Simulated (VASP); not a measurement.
# Counting the atoms in a cell of CsCdCl₃

CsCdCl₃ (space group Pm3̄m, No. 221), with a = 5.124 Å. This is the relaxed structure, by LDA in VASP.

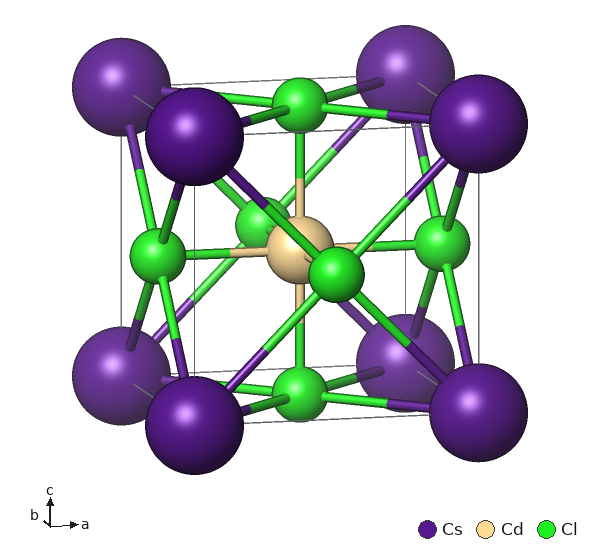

An atom on a face belongs half to this cell, one on an edge a quarter and one at a corner an eighth, since the neighbouring cells share it. That gives:

```
element        place  drawn  share of each  atoms
     Cs  at a corner      8            1/8      1
     Cd       inside      1              1      1
     Cl    on a face      6            1/2      3
```

So the cell holds 1 Cs, 1 Cd and 3 Cl, which is one formula unit of CsCdCl₃.

Its volume is 134.54 Å³ and the atoms in it weigh 351.67 u, so the density is 351.67 × 1.6605 / 134.54 = 4.34 g/cm³.

The run (VASP, cell relaxation, LDA, CsCdCl3, 5 atoms, k-mesh 4×4×4, cutoff 500 eV) took 13 s on 8 MPI ranks of Intel Xeon Platinum 8559C (Emerald Rapids), shared host.
